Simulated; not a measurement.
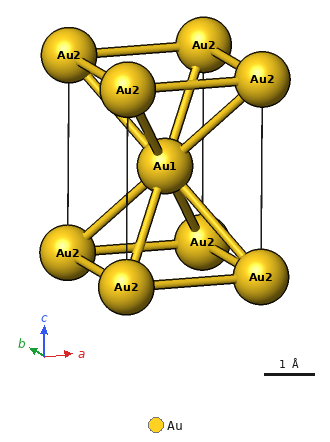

Figure 1. The structure as given in the input (ball-and-stick view of the reduced cell, seen slightly off an axis; atoms are numbered from 1 in the order of the input).

Single-point calculation, with input and output: Au

Au (2 atoms in the cell), computed with DFT PBE, scalar-relativistic, plane waves, PAW, no spin polarisation.

The structure derives from an entry of the Crystallography Open Database. It belongs to a series of runs on one base structure; here: band edges of the strained film's bulk. Figures and captions count atoms from 1; the log counts them from 0 in places.

**The program's output**
```
basis.fft_grid_basis auto: the FFT boxes are laid along the combinations [[1, 0, 1], [-1, 1, -2], [0, 0, 1]] of the cell's own vectors, 2.946, 4.143 and 2.969 Å long. The dense box has 20×30×20 points. Along the cell's own vectors, as sized, it would have 30×40×20, 2.00 times as many. basis.fft_grid_basis: typed keeps the cell's own vectors: state it where this run's energies or levels are differenced outside the engine with another run's, or held beside a run that keeps those vectors.
Engine: dft, x86_64-unknown-linux-gnu
Pseudopotentials: kind: paw
Pseudopotential: Au, paw, valence charge 19, recommended cutoff 420 eV (normal), Au.paw
Functional definition: PBE
  parameter kappa = 0.804
  parameter beta = 0.06672455060314922
  exchange = pbe_x(kappa = kappa, mu = beta*pi^2/3)
  correlation = pbe_c(beta = beta)
Crystal: 2 atoms, lattice volume = 36.216 Å³
Basis set: ecut = 420 eV, 687 PW (Γ), FFT grids on a1+a3, −a1+a2−2a3, a3, exchange–correlation on 40×60×40 points (8 copies of the dense FFT grid, shifted against one another)
Bands: 23, of which v1, the nominal top of the filled ones, is band 19 counted from 1 (18 counted from 0)
Symmetry: 4 space group operations
Space group: P-1 (ITA 2), of the structure as read, at distance tolerance 3.3e-5 Å
k-points: 554 of 1104
Non-local potential: Au, projectors of the file, l = 0: 3, l = 1: 2, l = 2: 2, l = 3: 1
PAW form: soft (Blöchl's): semilocal exchange-correlation on the pseudo side does not see the compensation charge
PAW one-centre angular grid: Au, 590 points (default); XC on 64 Gauss nodes
Initial density: superposition of atomic densities (neutral atoms: chi_scale 0, normalization atom), corrected by the library's trained network
Initial wavefunctions: pseudopotential atomic-orbital guess
Functional: x = pbe(κ = 0.804, μ = 0.2195149727645171), c = pbe(β = 0.06672455060314922)
SCF iter   1: F=—  HF=-26298.650673 eV  |F-HF|=—  |Δ(HF+E_count)|=         —  Δρ=1.48e-3  dr2=1.32e-4  ethr=1.77e-3  ⟨swp⟩=4.7  Hψ=47241  notcnv=0
preconditioner: auto → Kerker (q_TF=auto, 2.750 Å⁻¹)  [metal: Δε(μ)=0.003 eV  Ē_g=10.442 eV  σ=0.100 eV  W_gap=0.01  n_scr=14 (ndim 8)  ℏωp=28.9 eV  f_vac=0.000  D(μ)=0.59/eV (n_scr^D=2)]
SCF iter   2: F=—  HF=-26298.651986 eV  |F-HF|=—  |Δ(HF+E_count)|=   1.31e-3  Δρ=8.38e-4  dr2=4.89e-5  ethr=3.48e-7  ⟨swp⟩=2.9  Hψ=30191  notcnv=0
SCF iter   3: F=—  HF=-26298.652102 eV  |F-HF|=—  |Δ(HF+E_count)|=   1.16e-4  Δρ=6.55e-5  dr2=9.37e-7  ethr=1.29e-7  ⟨swp⟩=2.0  Hψ=18780  notcnv=0
SCF iter   4: F=—  HF=-26298.652102 eV  |F-HF|=—  |Δ(HF+E_count)|=   2.28e-7  Δρ=2.46e-5  dr2=1.89e-7  ethr=2.47e-9  ⟨swp⟩=1.0  Hψ=12674  notcnv=0
iter 5 did not close the SCF: its close was put off for the readings that it lacked (scf_convergence_deferred on its scf_iter line)
SCF iter   5: F=-26298.652102 eV  HF=-26298.652102 eV  |F-HF|=4.19e-9  |Δ(HF+E_count)|=   4.64e-8  Δρ=6.76e-6  dr2=8.52e-9  ethr=4.97e-10  ⟨swp⟩=1.0  Hψ=12670  notcnv=0
SCF iter   6: F=-26298.652102 eV  HF=-26298.652102 eV  |F-HF|=1.67e-10  |Δ(HF+E_count)|=   4.73e-9  Δρ=1.11e-6  dr2=2.63e-10  ethr=2.24e-11  ⟨swp⟩=1.8  Hψ=39694  notcnv=0
SCF 1 converged in 6 iterations: F = -26298.652102 eV  dr2 = 2.63e-10
  greatest PAW one-centre occupation: 1.000 electrons in one spin orbital (limit 2), on the Au atom at site 1 (counted from 0), in its partial waves of l = 0
SCF converged after 6 iterations
Free energy (F): -26298.652102 eV
Harris-Foulkes:  -26298.652102 eV  (|F-HF|=1.67e-10)
Internal energy: -26298.649164 eV  (E = F + TS)
E sigma→0 (E₀):  -26298.650633 eV
Entropy (-TS):   -0.002938 eV (-1.469 meV/atom)
Fermi energy:    19.011621 eV
--- Per-component energies (eV) ---
  E_band       = -465.768127
  E_kinetic    = 1207.995055
  E_local      = -3589.887842  (includes V_loc(G=0)·N_el)
  E_nonlocal   = 148.789645
  E_hartree    = 1519.955808
  E_xc         = -455.187367
  E_vxc        = -549.327446  (∫ρ·V_xc dr)
  E_paw        = -19413.524782  (= ΣΔE_a)
  E_vpaw       = -723.251198  (= ΣTr[D̂ρ^β])
  E_aug_tail   = 0.002815  (compensation charges beyond the density's cutoff)
  E_ewald      = -5716.792497
  E_smearing   = -0.002938  (= −TS)
  E_closure    = 0.000000  (closes the sum)
  Σ components = -26298.652102   (vs F -26298.652102, Δ=0.00e0)
--- Forces (eV/Å), atoms counted from 1 ---
  atom   1  Au     0.00000000     0.00000000     0.00000000
  atom   2  Au     0.00000000     0.00000000     0.00000000
  max |Σ_I F_I| component: 0.00e0 eV/Å
--- Stress (GPa, compression-positive) ---
       -1.344243       0.076353       0.012770
        0.076353      -1.251817       0.017450
        0.012770       0.017450      -0.001864
  P = ⅓ Tr σ = -0.8660 GPa (-8.660 kbar)
--- Band table (eV; the first three rows and the last of 554) ---
  k-point 0: bands = ["-86.2196", "-86.2078", "-37.7603", "-37.6567", "-37.6527", "-37.5929", "-37.5879", "-37.5838", "9.7695", "12.4949", "12.7753", "14.5147", "14.5462", "14.8303", "15.9427", "16.0823", "17.0183", "17.3245", "17.4497", "20.2993", "24.4853", "28.6012", "28.8874"]
  k-point 1: bands = ["-86.2192", "-86.2081", "-37.7531", "-37.6563", "-37.6534", "-37.6021", "-37.5907", "-37.5844", "9.9464", "12.5801", "12.8521", "14.5976", "14.6043", "14.7616", "15.9430", "16.0117", "16.9510", "17.0590", "17.2543", "19.9266", "25.2203", "28.6682", "28.9488"]
  k-point 2: bands = ["-86.2178", "-86.2089", "-37.7347", "-37.6556", "-37.6540", "-37.6283", "-37.5976", "-37.5861", "10.4561", "12.8248", "13.0719", "14.5455", "14.7533", "14.8616", "15.8268", "15.9910", "16.0412", "16.8035", "17.0550", "19.3880", "26.4246", "28.7656", "29.4303"]
  k-point 553: bands = ["-86.2117", "-86.2107", "-37.7149", "-37.7018", "-37.6669", "-37.6599", "-37.6173", "-37.6125", "13.1513", "13.3638", "14.1884", "14.2315", "14.4812", "14.5084", "15.4506", "15.5193", "15.9701", "16.1495", "18.2962", "18.8726", "26.7841", "27.1814", "28.6099"]
```

The run was set up as follows.

**Input**
```yaml
crystal:
  lattice:
    - [4.2143351615, 1.15843e-05, -0.0242260706]
    - [1.63827e-05, 5.9600656895, 0.0056998614]
    - [-2.1154788623, 1.4913940318, 1.4554194711]
  atoms:
    - { symbol: Au, position: [0.0, 0.5, 0.0] }
    - { symbol: Au, position: [0.0, 0.0, 0.0] }
basis:
  ecutwfc: 420
kpoints:
  mp_grid: { grid: [8, 6, 23] }
hamiltonian:
  xc: pbe
scf:
  occupations: { method: gaussian, width: 0.1 }
output:
  forces: true
  stress: true
  eigenvalues: true
```

Run as:
```bash
dft run input.yaml --threads 4 --pin off --max-ram 10240MiB --backend cpu --events-out ev --progress --plain --runs-dir out
```

**Key numbers**

| quantity | value |
| --- | --- |
| outcome | converged |
| space group (tolerance 0.01 Å) | C2/m (12) |
| electrons treated | 38 |
| free energy | −26298.6521 eV |
| Fermi energy | 19.012 eV |
| gap on the k-point mesh | none (metallic) |
| pressure | −0.87 GPa |
| largest force (length of the vector) | under 0.001 eV/Å |
| hardware | 4 threads of Intel Xeon (Sapphire Rapids), 32 GiB of memory available, shared host |
| wall time | 3.2 s (CPU time 11 s) |
| peak memory | 0.65 GiB |

Spin–orbit coupling is left out, which matters for Au.
